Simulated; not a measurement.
# Run report: C2H4CuNS (charge −1), geometry relaxation

C2H4CuNS (Cu(CNMe)(SH)), charge −1, multiplicity 2, computed with UKS r2SCAN-D4/def2-SVPD.

The geometry: r2SCAN-D4/def2-SVP start. Figures and captions count atoms from 1; the log counts them from 0 in places.

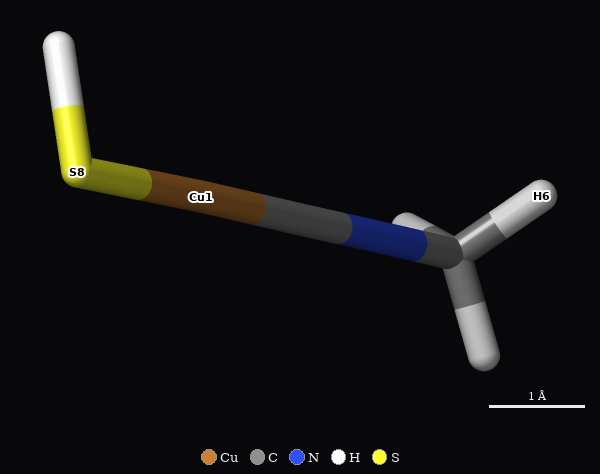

Figure 1. The input geometry (stick view, seen at a tilt; atoms are numbered from 1 in the order of the input). Sticks mark near contacts. Bond lengths as drawn: Cu–S 2.14 Å, C–Cu 1.80 Å, C–H 1.10 Å, C–N 1.18 to 1.41 Å and H–S 1.35 Å.

The input:
```yaml
crystal:
  periodic: [false, false, false]
  atoms:
    - {symbol: Cu, position_ang: [0.135402, 0.063983, -2.119262]}
    - {symbol: C, position_ang: [0.131371, 0.062058, -0.320448]}
    - {symbol: N, position_ang: [0.123728, 0.058556, 0.855218]}
    - {symbol: C, position_ang: [0.119929, 0.056485, 2.262424]}
    - {symbol: H, position_ang: [1.029246, 0.547587, 2.641107]}
    - {symbol: H, position_ang: [0.090563, -0.977252, 2.639775]}
    - {symbol: H, position_ang: [-0.760490, 0.599213, 2.639415]}
    - {symbol: S, position_ang: [0.176606, 0.083527, -4.259204]}
    - {symbol: H, position_ang: [-1.046355, -0.494148, -4.339035]}
basis:
  gaussian: {orbitals: def2-SVPD}
total_charge: -1
magnetization: {spin_polarized: true, initial_magnetization: 1}
hamiltonian: {xc: r2scan, dispersion: d4}
scf: {lower_state_search: "off"}
output: {orbitals: {seedname: orbitals}}
relax: {f_tol: 0.02, max_steps: 100}
```

Run as:
```bash
dft run in.yaml --threads 4 --pin off --events-out ev --progress --plain --max-ram 3916MiB
```

The program's output:
```
Functional definition: r2SCAN
  name "r2SCAN"
  cite "Furness, Kaplan, Ning, Perdew & Sun, J. Phys. Chem. Lett. 11, 8208 (2020) doi:10.1021/acs.jpclett.0c02405"
  cite "Furness, Kaplan, Ning, Perdew & Sun, J. Phys. Chem. Lett. 11, 9248 (2020) doi:10.1021/acs.jpclett.0c03077"
  parent r2scan
  parameter k0 = 0.174
  parameter k1 = 0.065
  parameter a1 = 4.9479
  exchange = r2scan_x(k0 = k0, k1 = k1, a1 = a1)
  correlation = r2scan_c
these checks for a lower state are left out or cut short: stability, starts, cluster_reference, orbital_swaps, neighbouring_geometries, increment
1439 factors; their error is unknown
mean field evaluation 1: about -59073.8495 eV, gradient 8.0e1 eV
mean field evaluation 2: about -59006.7777 eV, gradient 1.4e2 eV
mean field evaluation 4: about -59087.2463 eV, gradient 3.0e1 eV
mean field evaluation 8: about -59090.9936 eV, gradient 2.7e-1 eV
mean field evaluation 16: about -59090.9428 eV, gradient 1.7e-3 eV
mean field evaluation 32: about -59090.9428 eV, gradient 8.0e-6 eV
mean field -59090.94275273 eV, -2171.5520928832 hartree, gradient 8.0e-6 eV, S^2 0.755045; 0 other end points of the search recorded, 0 dependent functions left out
the calculation of the forces begins
reference -59090.94278474 eV, -2171.5520940598 hartree; 35, 34 occupied and 118, 119 virtual orbitals, 1439 factors
relax step   1: F+E_penalty+E_count = -59090.99253647 eV  Δ(F+E_penalty+E_count) = +0.000e0 eV  max|allowed force component| = 4.405e0 eV/Å  Δτ_max = 0.0000 Å  (26 SCF iters, accepted)
these checks for a lower state are left out or cut short: stability, starts, cluster_reference, orbital_swaps, neighbouring_geometries, increment
1439 factors; their error is unknown
mean field -59091.06398168 eV, -2171.5565479650 hartree, gradient 3.2e-6 eV, S^2 0.755055; 0 other end points of the search recorded, 0 dependent functions left out
[... from here on the field's lines of each further geometry are left out, up to the last ...]
relax step   2: F+E_penalty+E_count = -59091.11335741 eV  Δ(F+E_penalty+E_count) = -1.208e-1 eV  max|allowed force component| = 9.055e-1 eV/Å  Δτ_max = 0.1948 Å  (35 SCF iters, accepted)
relax step   3: F+E_penalty+E_count = -59091.13131740 eV  Δ(F+E_penalty+E_count) = -1.796e-2 eV  max|allowed force component| = 3.780e-1 eV/Å  Δτ_max = 0.0319 Å  (34 SCF iters, accepted)
relax step   4: F+E_penalty+E_count = -59091.15731495 eV  Δ(F+E_penalty+E_count) = -2.600e-2 eV  max|allowed force component| = 8.455e-1 eV/Å  Δτ_max = 0.0678 Å  (32 SCF iters, accepted)
relax step   5: F+E_penalty+E_count = -59091.24102151 eV  Δ(F+E_penalty+E_count) = -8.371e-2 eV  max|allowed force component| = 1.751e0 eV/Å  Δτ_max = 0.1951 Å  (34 SCF iters, accepted)
relax step   6: F+E_penalty+E_count = -59091.34784565 eV  Δ(F+E_penalty+E_count) = -1.068e-1 eV  max|allowed force component| = 1.438e0 eV/Å  Δτ_max = 0.1948 Å  (35 SCF iters, accepted)
relax step   7: F+E_penalty+E_count = -59091.58739261 eV  Δ(F+E_penalty+E_count) = -2.395e-1 eV  max|allowed force component| = 1.183e0 eV/Å  Δτ_max = 0.1999 Å  (35 SCF iters, accepted)
relax step   8: F+E_penalty+E_count = -59091.71618472 eV  Δ(F+E_penalty+E_count) = -1.288e-1 eV  max|allowed force component| = 8.108e-1 eV/Å  Δτ_max = 0.1949 Å  (35 SCF iters, accepted)
relax step   9: F+E_penalty+E_count = -59091.78286663 eV  Δ(F+E_penalty+E_count) = -6.668e-2 eV  max|allowed force component| = 3.302e-1 eV/Å  Δτ_max = 0.1688 Å  (34 SCF iters, accepted)
relax step  10: F+E_penalty+E_count = -59091.76647456 eV  Δ(F+E_penalty+E_count) = +1.639e-2 eV  max|allowed force component| = 1.647e0 eV/Å  Δτ_max = 0.1100 Å  (32 SCF iters, rejected (line search))
relax step  11: F+E_penalty+E_count = -59091.80028572 eV  Δ(F+E_penalty+E_count) = -1.742e-2 eV  max|allowed force component| = 1.139e-1 eV/Å  Δτ_max = 0.0535 Å  (26 SCF iters, accepted)
relax step  12: F+E_penalty+E_count = -59091.81054735 eV  Δ(F+E_penalty+E_count) = -1.026e-2 eV  max|allowed force component| = 1.491e-1 eV/Å  Δτ_max = 0.0998 Å  (25 SCF iters, accepted)
relax step  13: F+E_penalty+E_count = -59091.81274079 eV  Δ(F+E_penalty+E_count) = -2.193e-3 eV  max|allowed force component| = 5.859e-1 eV/Å  Δτ_max = 0.1059 Å  (32 SCF iters, accepted)
relax step  14: F+E_penalty+E_count = -59091.81613570 eV  Δ(F+E_penalty+E_count) = -3.395e-3 eV  max|allowed force component| = 8.568e-2 eV/Å  Δτ_max = 0.0360 Å  (30 SCF iters, accepted)
the calculation of the forces begins
reference -59091.76594617 eV, -2171.5823446843 hartree; 35, 34 occupied and 118, 119 virtual orbitals, 1439 factors
relax step  15: F+E_penalty+E_count = -59091.81675480 eV  Δ(F+E_penalty+E_count) = -6.191e-4 eV  max|allowed force component| = 2.521e-2 eV/Å  Δτ_max = 0.0214 Å  (25 SCF iters, accepted)
these checks for a lower state are left out or cut short: stability, starts, cluster_reference, orbital_swaps, neighbouring_geometries, increment
1439 factors; their error is unknown
mean field evaluation 160: about -59091.7661 eV, gradient 1.7e-3 eV
mean field -59091.76605735 eV, -2171.5823487699 hartree, gradient 9.8e-6 eV, S^2 0.756352; 0 other end points of the search recorded, 0 dependent functions left out
the calculation of the forces begins
reference -59091.76609102 eV, -2171.5823500074 hartree; 35, 34 occupied and 118, 119 virtual orbitals, 1439 factors
relax step  16: F+E_penalty+E_count = -59091.81689453 eV  Δ(F+E_penalty+E_count) = -1.397e-4 eV  max|allowed force component| = 1.366e-2 eV/Å  Δτ_max = 0.0123 Å  (27 SCF iters, accepted)
```

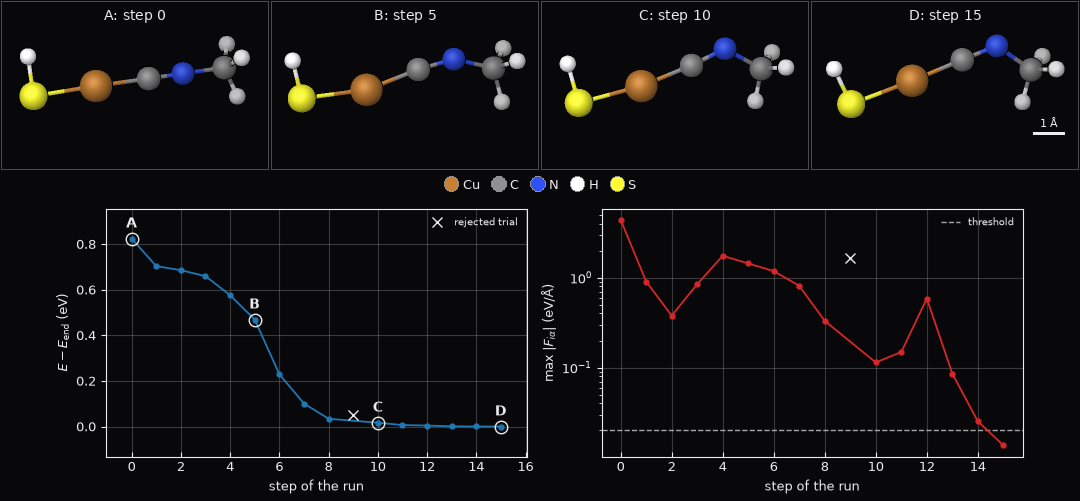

Figure 2. Frames of the relaxation (ball-and-stick view, seen at a tilt) above the curves, on which the letters mark them (the first geometry is step 0 here and step 1 in the log).

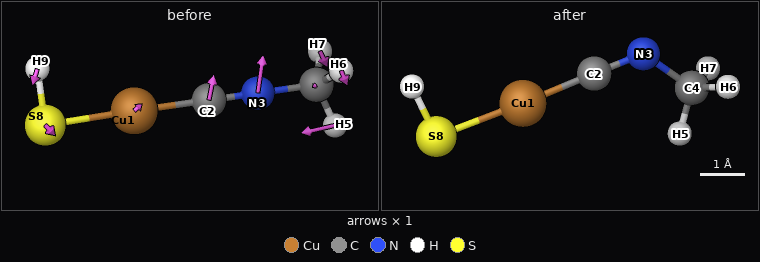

Figure 3. Before (left) and after (right) the relaxation, at one scale (ball-and-stick view, seen at a tilt). The pink arrows give the displacements, at true length. Over 15 geometry steps the energy falls by 0.824 eV. The largest force component goes from 4.4 to 0.014 eV/Å. The line search rejected the trial step at point 9 (counted from 0) and went back. The largest move after the best rigid fit is that of N3, 0.93 Å. Largest moves by element: N 0.93 Å, H 0.86 Å, C 0.64 Å, S 0.39 Å, Cu 0.27 Å. Among the contacts that change: C2–N3 1.176 → 1.241 Å, N3–C4 1.407 → 1.460 Å, Cu1–S8 2.140 → 2.178 Å, Cu1–C2 1.799 → 1.809 Å. Among the angles that change: C2–N3–C4 179.8° → 124.3°, Cu1–S8–H9 92.2° → 98.0°, N3–C4–H5 109.9° → 112.2°. (Atoms are counted from 1 in the order of the input.)

```
Total energy: -59091.81692820 eV, -2171.5842182394 hartree
Atom 0 at     0.003461     0.017714    -1.894113 Å, force     0.000334    -0.004912    -0.000577 eV/Å
Atom 1 at    -0.415957    -0.212661    -0.149676 Å, force    -0.013661    -0.004764     0.000494 eV/Å
Atom 2 at    -0.686506    -0.364794     1.052281 Å, force     0.012675     0.004847    -0.001514 eV/Å
Atom 3 at     0.168057     0.076825     2.150259 Å, force     0.001662     0.005765    -0.010948 eV/Å
Atom 4 at     1.089972     0.577572     1.789427 Å, force    -0.000528    -0.002518     0.004272 eV/Å
Atom 5 at     0.450103    -0.789129     2.773379 Å, force     0.001351    -0.006710     0.004564 eV/Å
Atom 6 at    -0.389595     0.774389     2.798466 Å, force    -0.004468     0.003961     0.003748 eV/Å
Atom 7 at     0.449118     0.253720    -4.012727 Å, force     0.008138     0.007232    -0.003128 eV/Å
Atom 8 at    -0.668654    -0.333626    -4.507305 Å, force    -0.005503    -0.002900     0.003089 eV/Å
Dipole moment:    -0.029120    -0.016874     0.474802 e Å
Checks for a lower state left out: stability, starts, cluster_reference, orbital_swaps, neighbouring_geometries, increment
```

Trajectory as extended XYZ (Å, eV, eV/Å), 12 of the 16 frames kept, from step=1 to step=16:
```
9
Properties=species:S:1:pos:R:3:forces:R:3 step=1 energy=-59090.99254
Cu    0.1354    0.0640   -2.1193    0.1100   0.0536   0.3327
C     0.1314    0.0621   -0.3204    0.1134   0.0606  -3.5030
N     0.1237    0.0586    0.8552   -0.3372  -0.2027   4.4045
C     0.1199    0.0565    2.2624   -0.1304  -0.0790  -1.5305
H     1.0292    0.5476    2.6411    0.4129   0.2232   0.5028
H     0.0906   -0.9773    2.6398    0.0045  -0.0599   0.1305
H    -0.7605    0.5992    2.6394   -0.0716   0.0523   0.1651
S     0.1766    0.0835   -4.2592   -0.0702  -0.0328  -0.3104
H    -1.0464   -0.4941   -4.3390   -0.0314  -0.0153  -0.1916
9
Properties=species:S:1:pos:R:3:forces:R:3 step=2 energy=-59091.11336
Cu    0.1380    0.0655   -2.1158    0.0466   0.0219   0.0910
C     0.1317    0.0619   -0.3142    0.0747   0.0435  -0.4812
N     0.1227    0.0576    0.8943   -0.2933  -0.1599   0.9055
C     0.1295    0.0618    2.2886   -0.0003  -0.0029  -0.8643
H     1.0400    0.5522    2.7038    0.1976   0.1064   0.2518
H     0.0966   -0.9705    2.6764    0.0120  -0.0400   0.1019
H    -0.7511    0.6006    2.6798   -0.0290   0.0347   0.1076
S     0.1533    0.0729   -4.2798   -0.2076  -0.0969  -0.1394
H    -1.0606   -0.5020   -4.5331    0.1992   0.0933   0.0271
9
Properties=species:S:1:pos:R:3:forces:R:3 step=4 energy=-59091.15731
Cu    0.1543    0.0779   -2.1191    0.0476   0.0236  -0.0438
C     0.0710    0.0339   -0.3173    0.2628   0.1339   0.6139
N     0.0430    0.0179    0.9044   -0.6382  -0.3162  -0.8455
C     0.1322    0.0626    2.2736    0.3169   0.1681   0.5237
H     1.0710    0.5631    2.6881   -0.0632  -0.0363  -0.1490
H     0.1189   -0.9536    2.7178    0.0029   0.0646  -0.0850
H    -0.7191    0.6131    2.7258    0.0663  -0.0405  -0.1031
S     0.1613    0.0830   -4.3015    0.0696   0.0371   0.0764
H    -1.0327   -0.4980   -4.5717   -0.0646  -0.0344   0.0124
9
Properties=species:S:1:pos:R:3:forces:R:3 step=5 energy=-59091.24102
Cu    0.2061    0.1114   -2.1156   -0.0934  -0.0420   0.0167
C    -0.0417   -0.0187   -0.3163    0.4800   0.2365   1.0481
N    -0.1313   -0.0694    0.9116   -0.9131  -0.4550  -1.6377
C     0.1323    0.0613    2.2497    0.8343   0.4559   1.7512
H     1.1296    0.5847    2.5919   -0.5755  -0.3032  -0.6342
H     0.1608   -0.9244    2.7782   -0.0117   0.2353  -0.3763
H    -0.6617    0.6375    2.7908    0.2101  -0.1611  -0.4093
S     0.1896    0.1084   -4.3165    0.4196   0.2134   0.2394
H    -0.9837   -0.4906   -4.5737   -0.3504  -0.1798   0.0019
9
Properties=species:S:1:pos:R:3:forces:R:3 step=6 energy=-59091.34785
Cu    0.2466    0.1381   -2.1069   -0.2917  -0.1468   0.3161
C    -0.1439   -0.0683   -0.3074    0.5851   0.2896   0.9004
N    -0.3047   -0.1579    0.9186   -0.6701  -0.3233  -0.9111
C     0.1294    0.0595    2.2388    1.1239   0.6227   1.4382
H     1.1767    0.6025    2.4411   -1.1802  -0.6052  -0.7045
H     0.2065   -0.9003    2.8269   -0.0486   0.4246  -0.6336
H    -0.6096    0.6662    2.8441    0.3652  -0.3203  -0.7063
S     0.2330    0.1378   -4.3170    0.5555   0.2893   0.2986
H    -0.9339   -0.4776   -4.5383   -0.4391  -0.2306   0.0021
9
Properties=species:S:1:pos:R:3:forces:R:3 step=8 energy=-59091.71618
Cu    0.2726    0.1069   -2.0014   -0.2187  -0.1230   0.1429
C    -0.1730   -0.1153   -0.2548    0.1676   0.0817   0.8108
N    -0.4985   -0.2915    0.9328   -0.0367  -0.0040  -0.2252
C     0.1461    0.0737    2.1962   -0.2731  -0.1536  -0.0855
H     1.1088    0.6384    2.0585   -0.3403  -0.2428   0.1056
H     0.2980   -0.8505    2.8060    0.2264   0.3204  -0.3573
H    -0.5774    0.6658    2.8044    0.3437   0.0499  -0.3010
S     0.3483    0.1040   -4.1724    0.0317   0.0582  -0.1362
H    -0.9250   -0.3315   -4.3693    0.0995   0.0133   0.0460
9
Properties=species:S:1:pos:R:3:forces:R:3 step=9 energy=-59091.78287
Cu    0.2142    0.0779   -1.9468   -0.0935  -0.0651  -0.0330
C    -0.2220   -0.1336   -0.2030   -0.0137  -0.0241  -0.0719
N    -0.6098   -0.3436    0.9564    0.1264   0.0979   0.3302
C     0.1280    0.0662    2.1586    0.1356   0.0137   0.0372
H     1.0684    0.6177    1.8959   -0.2973  -0.1772   0.1578
H     0.3835   -0.8255    2.7747   -0.0394   0.2001  -0.2335
H    -0.5136    0.7095    2.7985    0.1277  -0.0867  -0.2019
S     0.4131    0.1322   -4.1212   -0.0480   0.0256   0.0452
H    -0.8618   -0.3007   -4.3132    0.1022   0.0157  -0.0300
9
Properties=species:S:1:pos:R:3:forces:R:3 step=11 energy=-59091.80029
Cu    0.1688    0.0496   -1.9451   -0.0445  -0.0169  -0.0304
C    -0.2464   -0.1476   -0.1971   -0.0191  -0.0338   0.1139
N    -0.6089   -0.3358    0.9756   -0.0113   0.0019  -0.0289
C     0.1355    0.0689    2.1621    0.0502   0.0443  -0.0835
H     1.0681    0.6117    1.9023    0.0098  -0.0061   0.0305
H     0.3917   -0.8175    2.7664    0.0039  -0.0329  -0.0037
H    -0.4950    0.7174    2.7926   -0.0159   0.0265   0.0154
S     0.4206    0.1581   -4.1086   -0.0490   0.0037   0.0294
H    -0.8344   -0.3048   -4.3483    0.0758   0.0132  -0.0427
9
Properties=species:S:1:pos:R:3:forces:R:3 step=12 energy=-59091.81055
Cu    0.0996    0.0320   -1.9372   -0.0435  -0.0211   0.1223
C    -0.2931   -0.1649   -0.1764    0.0196   0.0075  -0.1491
N    -0.6323   -0.3383    1.0039   -0.0181  -0.0093   0.0677
C     0.1479    0.0730    2.1654    0.0120   0.0159  -0.0339
H     1.0808    0.6020    1.8800    0.0037  -0.0058   0.0062
H     0.4076   -0.8124    2.7701    0.0077  -0.0123   0.0134
H    -0.4609    0.7351    2.8039   -0.0011   0.0141   0.0167
S     0.4285    0.1945   -4.0806   -0.0201   0.0029  -0.0219
H    -0.7781   -0.3211   -4.4291    0.0398   0.0083  -0.0214
9
Properties=species:S:1:pos:R:3:forces:R:3 step=13 energy=-59091.81274
Cu    0.0322    0.0186   -1.8992    0.0214   0.0065  -0.1566
C    -0.3789   -0.2044   -0.1585   -0.1871  -0.0652   0.5859
N    -0.6831   -0.3544    1.0440    0.1810   0.0646  -0.5154
C     0.1623    0.0772    2.1533   -0.0438  -0.0449   0.0116
H     1.0877    0.5795    1.8082    0.0260   0.0128  -0.0082
H     0.4368   -0.7964    2.7707    0.0006   0.0174   0.0006
H    -0.4029    0.7678    2.8023    0.0027   0.0117   0.0146
S     0.4364    0.2514   -4.0351    0.1340   0.0664   0.1224
H    -0.6904   -0.3394   -4.4857   -0.1348  -0.0694  -0.0550
9
Properties=species:S:1:pos:R:3:forces:R:3 step=15 energy=-59091.81675
Cu    0.0115    0.0086   -1.8958   -0.0083   0.0151   0.0085
C    -0.4098   -0.2130   -0.1507   -0.0078  -0.0252  -0.0229
N    -0.6862   -0.3646    1.0498    0.0205   0.0189   0.0201
C     0.1659    0.0777    2.1499    0.0246   0.0103  -0.0125
H     1.0890    0.5798    1.7920   -0.0219  -0.0074   0.0020
H     0.4499   -0.7885    2.7718   -0.0091  -0.0064   0.0102
H    -0.3936    0.7744    2.7977   -0.0035  -0.0025   0.0048
S     0.4494    0.2522   -4.0144    0.0152   0.0031  -0.0055
H    -0.6761   -0.3267   -4.5004   -0.0097  -0.0060  -0.0048
9
Properties=species:S:1:pos:R:3:forces:R:3 step=16 energy=-59091.81690
Cu    0.0035    0.0177   -1.8941    0.0003  -0.0049  -0.0006
C    -0.4160   -0.2127   -0.1497   -0.0137  -0.0048   0.0005
N    -0.6865   -0.3648    1.0523    0.0127   0.0048  -0.0015
C     0.1681    0.0768    2.1503    0.0017   0.0058  -0.0109
H     1.0900    0.5776    1.7894   -0.0005  -0.0025   0.0043
H     0.4501   -0.7891    2.7734    0.0014  -0.0067   0.0046
H    -0.3896    0.7744    2.7985   -0.0045   0.0040   0.0037
S     0.4491    0.2537   -4.0127    0.0081   0.0072  -0.0031
H    -0.6687   -0.3336   -4.5073   -0.0055  -0.0029   0.0031
```

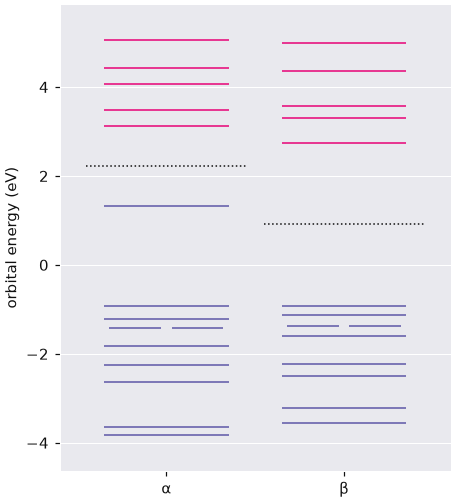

Figure 4. Orbital energies near the frontier for α and β spins; the dotted line parts filled from empty levels, and levels within 0.02 eV of each other stand side by side. α: highest filled 1.33 eV, lowest empty 3.13 eV, 1.80 eV apart; β: highest filled −0.91 eV, lowest empty 2.74 eV, 3.65 eV apart.

Results in brief:

| quantity | value |
| --- | --- |
| outcome | converged |
| total energy | −59091.8169 eV |
| mean-field energy | −59091.7661 eV |
| dispersion energy | −0.0508 eV |
| ⟨S²⟩ | 0.756 |
| HOMO (either spin) | 1.33 eV |
| LUMO (either spin) | 2.74 eV |
| largest force (length of the vector) at the end | 0.014 eV/Å |
| hardware | 4 threads of Arm Neoverse V1, 23 GiB of memory available, shared host |
| wall time | 80 s (CPU time 5.1 min) |
| peak memory | 0.41 GiB |

The highest filled orbital lies above zero: either the extra electron isn't bound at this level, or the self-interaction error of the functional lifts the level.
